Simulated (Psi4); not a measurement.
# AlCl (aluminium monochloride): wB97X-V/aug-cc-pVTZ

Aim: the energy change on altering one bond length of AlCl (aluminium monochloride) at wB97X-V/aug-cc-pVTZ, from 2 runs. Input form: a Python script.

The calculation is run with Psi4 1.11.

4 further runs of the same task are left out: 4 that didn't finish.

**Experimental background.**

For the free AlCl molecule, ultraviolet absorption in laser-ablated gas cooled by helium puts the A¹Π(v′=0) ← X¹Σ⁺(v=0) Q branch of Al³⁵Cl, a peak of overlapping lines, at 38237.4877 ± 0.0005 cm⁻¹ [1]. Laser-induced fluorescence in a cryogenic buffer-gas beam used the same Q transitions, at a nominal wavelength of 261.5 nm [2]. A Dunham fit to the absorption data, which cover only the 0–0 and 1–1 bands, gives a minimum-to-minimum energy Tₑ of 38253.22 ± 0.02 cm⁻¹ [1]. The Q-branch peak lies about 16 cm⁻¹ below this, chiefly because the zero-point energy is smaller in the A state.

For the A state, the fit gives harmonic frequencies ωₑ of 452.54 ± 0.05 cm⁻¹ (Al³⁵Cl) and 447.19 ± 0.05 cm⁻¹ (Al³⁷Cl) [1]; anharmonicity puts the fundamentals about 11 cm⁻¹ lower. The rotational constants Bₑ are 0.24535 ± 0.00002 and 0.23958 ± 0.00002 cm⁻¹, respectively [1]. The equilibrium bond length is reported as 2.1220 Å [1], but Bₑ implies a bond about 0.002 Å longer, so the third decimal is doubtful.

For the a³Π₁ state, two experimental Tₑ values quoted from earlier work are 24593.84 and 24855.46 cm⁻¹ [1]. Their difference is close to the zero-point energy of the triplet state, so the higher value may refer to its v=0 level, counted from the ground-state minimum, rather than to its own minimum. The same two experiments give a³Π₁–a³Π₀ splittings of 65.84 and 62.36 cm⁻¹, and a³Π₂–a³Π₁ splittings of 64.16 and 64.29 cm⁻¹ [1]; the spread is thus much larger for the lower interval.

Sources

[1] "Spectroscopy on the $A^1\Pi \leftarrow X^1\Sigma^+$ Transition of Buffer-Gas Cooled AlCl" (2021, arXiv:2105.01211)
[2] "Low Duty Cycle Pulsed UV Technique for Spectroscopy of Aluminum Monochloride" (2024, arXiv:2406.03483)

The runs below aren't set against these values.

## Step 1: The system as given

AlCl: 2 atoms, total charge 0, spin state singlet. As SMILES, `[Al][Cl]`. The bond length is the measured one.

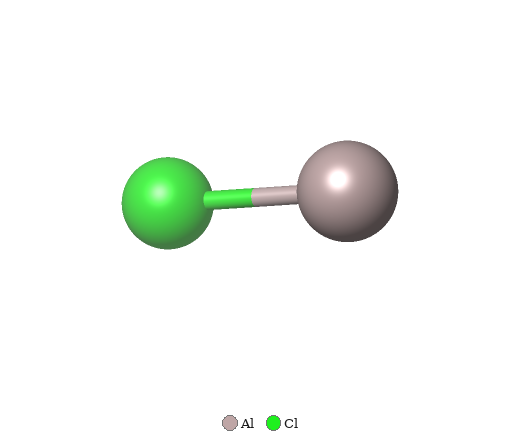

The structure, seen from a chosen angle (aluminium light grey, chlorine green).

## Step 2: The energy at wB97X-V/aug-cc-pVTZ

Input file alcl.py:

```python
import psi4

psi4.set_memory(1600000000)
psi4.set_num_threads(1)
psi4.set_output_file('run.log', False)

geom = psi4.geometry("""
Al     0.000000     0.000000     0.000000
Cl     0.000000     0.000000     2.130113
symmetry c1
no_reorient
no_com
""")

psi4.set_options({
    'reference': 'rks',
    'puream': True,
    'e_convergence': 1e-09,
    'd_convergence': 1e-08,
    'scf_type': 'pk',
    'dft_radial_points': 99,
    'dft_spherical_points': 590,
})

E = psi4.energy("wb97x-v/aug-cc-pVTZ")
print(f'total energy {E:.8f} hartree = {E * 27.211386:.5f} eV')
for k, v in sorted(psi4.core.scalar_variables().items()):
    print(f'{k:45s} {v:18.10f}')
```

The run is started by

```sh
$ python alcl.py
```

run.log:

```text
[...]
  Running in c1 symmetry.
[...]
  Nuclear repulsion =   54.902328448335837
[...]
  Multiplicity = 1
[...]
  Nalpha       = 15
  Nbeta        = 15
[...]
    Number of basis functions: 100
[...]
   @RKS iter   1:  -702.57104244081859   -5.07493e-01   2.70720e-03 DIIS/ADIIS
[...]
   @RKS iter  10:  -702.59957333989246   -4.09273e-12   2.08275e-09 DIIS
[...]
    Orbital Energies [Eh]
    ---------------------
    Doubly Occupied:
       1A   -101.526341     2A    -56.114265     3A     -9.544193
       4A     -7.294987     5A     -7.293494     6A     -7.293494
       7A     -4.278659     8A     -2.823474     9A     -2.823474
      10A     -2.819040    11A     -0.930616    12A     -0.513040
      13A     -0.432892    14A     -0.432892    15A     -0.335016
[...]
  @RKS Final Energy:  -702.59957333989246
   => Energetics <=
    Nuclear Repulsion Energy =             54.9023284483358367
    One-Electron Energy =               -1082.0575682167127525
    Two-Electron Energy =                 359.6935489270159110
    DFT Exchange-Correlation Energy =     -35.2646063293382355
    Empirical Dispersion Energy =           0.0000000000000000
    VV10 Nonlocal Energy =                  0.1267238308067497
    Total Energy =                       -702.5995733398925722
[...]
 Multipole Moments:
 ------------------------------------------------------------------------------------
     Multipole            Electronic (a.u.)      Nuclear  (a.u.)        Total (a.u.)
 ------------------------------------------------------------------------------------
 L = 1.  Multiply by 2.5417464519 to convert [e a0] to [Debye]
 Dipole X            :          0.0000000            0.0000000            0.0000000
 Dipole Y            :          0.0000000            0.0000000            0.0000000
 Dipole Z            :        -69.0185608           68.4306132           -0.5879477
 Magnitude           :                                                    0.5879477
[...]
```

The script printed:

```text
total energy -702.59957334 hartree = -19118.70819 eV
CURRENT ENERGY                                   -702.5995733399
CURRENT REFERENCE ENERGY                         -702.5995733399
DD SOLVATION ENERGY                                 0.0000000000
DFT FUNCTIONAL TOTAL ENERGY                      -702.5995733399
DFT TOTAL ENERGY                                 -702.5995733399
DFT VV10 ENERGY                                     0.1267238308
DFT XC ENERGY                                     -35.2646063293
GRID ELECTRONS ALPHA                               14.9999999098
GRID ELECTRONS BETA                                14.9999999098
GRID ELECTRONS TOTAL                               29.9999998197
NUCLEAR REPULSION ENERGY                           54.9023284483
ONE-ELECTRON ENERGY                             -1082.0575682167
PCM POLARIZATION ENERGY                             0.0000000000
PE ENERGY                                           0.0000000000
SCF ITERATION ENERGY                             -702.5995733399
SCF ITERATIONS                                     10.0000000000
SCF TOTAL ENERGY                                 -702.5995733399
TWO-ELECTRON ENERGY                               359.6935489270
XC GRID RADIAL POINTS                              99.0000000000
XC GRID SPHERICAL POINTS                          590.0000000000
XC GRID TOTAL POINTS                           114969.0000000000
```

Wall time 71 s (1 thread of Intel Xeon at 2.50GHz (Skylake/Cascade Lake), shared host); peak memory 1 GiB.

## Step 3: The distorted shape, same level

Input file run.py:

```python
import psi4

psi4.set_memory(1600000000)
psi4.set_num_threads(1)
psi4.set_output_file('psi4.out', False)

geom = psi4.geometry("""
Al     0.000000     0.000000    -1.065087
Cl     0.000000     0.000000     2.130113
symmetry c1
no_reorient
no_com
""")

psi4.set_options({
    'puream': True,
    'e_convergence': 1e-09,
    'd_convergence': 1e-08,
    'scf_type': 'pk',
    'dft_radial_points': 99,
    'dft_spherical_points': 590,
})

e_tot, wfn = psi4.energy("wb97x-v/aug-cc-pVTZ", return_wfn=True)
print('E =', round(e_tot, 9))
```

The run is started by

```sh
$ python run.py
```

psi4.out:

```text
[...]
  Running in c1 symmetry.
[...]
  Nuclear repulsion =   36.601202916271284
[...]
  Multiplicity = 1
[...]
  Nalpha       = 15
  Nbeta        = 15
[...]
    Number of basis functions: 100
[...]
   @RKS iter   1:  -702.43826278288088   -6.94985e-01   3.65863e-03 ADIIS/DIIS
[...]
   @RKS iter  11:  -702.52365866152900   -3.67208e-11   6.39587e-09 DIIS
[...]
    Orbital Energies [Eh]
    ---------------------
    Doubly Occupied:
       1A   -101.438664     2A    -56.209741     3A     -9.452898
       4A     -7.205070     5A     -7.201987     6A     -7.201987
       7A     -4.367182     8A     -2.911229     9A     -2.911229
      10A     -2.908887    11A     -0.813247    12A     -0.470152
      13A     -0.334445    14A     -0.329576    15A     -0.329576
[...]
  @RKS Final Energy:  -702.52365866152900
   => Energetics <=
    Nuclear Repulsion Energy =             36.6012029162712835
    One-Electron Energy =               -1046.0890484395176827
    Two-Electron Energy =                 342.0267397740119009
    DFT Exchange-Correlation Energy =     -35.1903317480239863
    Empirical Dispersion Energy =           0.0000000000000000
    VV10 Nonlocal Energy =                  0.1277788357294507
    Total Energy =                       -702.5236586615289980
[...]
 Multipole Moments:
 ------------------------------------------------------------------------------------
     Multipole            Electronic (a.u.)      Nuclear  (a.u.)        Total (a.u.)
 ------------------------------------------------------------------------------------
 L = 1.  Multiply by 2.5417464519 to convert [e a0] to [Debye]
 Dipole X            :         -0.0000000            0.0000000           -0.0000000
 Dipole Y            :          0.0000000            0.0000000            0.0000000
 Dipole Z            :        -45.8620745           42.2652177           -3.5968569
 Magnitude           :                                                    3.5968569
[...]
```

Standard output:

```text
E = -702.523658662
```

Run time: 85 s. Hardware: 1 thread of Intel Xeon at 2.50GHz (Skylake/Cascade Lake), shared host; peak memory 0.99 GiB.

## Step 4: What came out

Level: wB97X-V/aug-cc-pVTZ.

| quantity | value |
| --- | --- |
| first shape: total energy | -702.59957 Eh |
| first shape: dipole moment | 1.49 D |
| first shape: HOMO energy | -9.12 eV |
| first shape: LUMO energy | 0.08 eV |
| first shape: HOMO–LUMO gap | 9.20 eV |
| distorted shape: total energy | -702.52366 Eh |
| distorted shape: dipole moment | 9.14 D |
| distorted shape: HOMO energy | -8.97 eV |
| distorted shape: LUMO energy | -1.31 eV |
| distorted shape: HOMO–LUMO gap | 7.65 eV |
| energy change with the Al1–Cl2 bond stretched from 2.130 to 3.195 Å | 2.066 eV |

With the Al1–Cl2 bond stretched from 2.130 to 3.195 Å the energy rises by 2.07 eV (199 kJ/mol). The first shape isn't relaxed at this level, so the change isn't measured from a minimum.
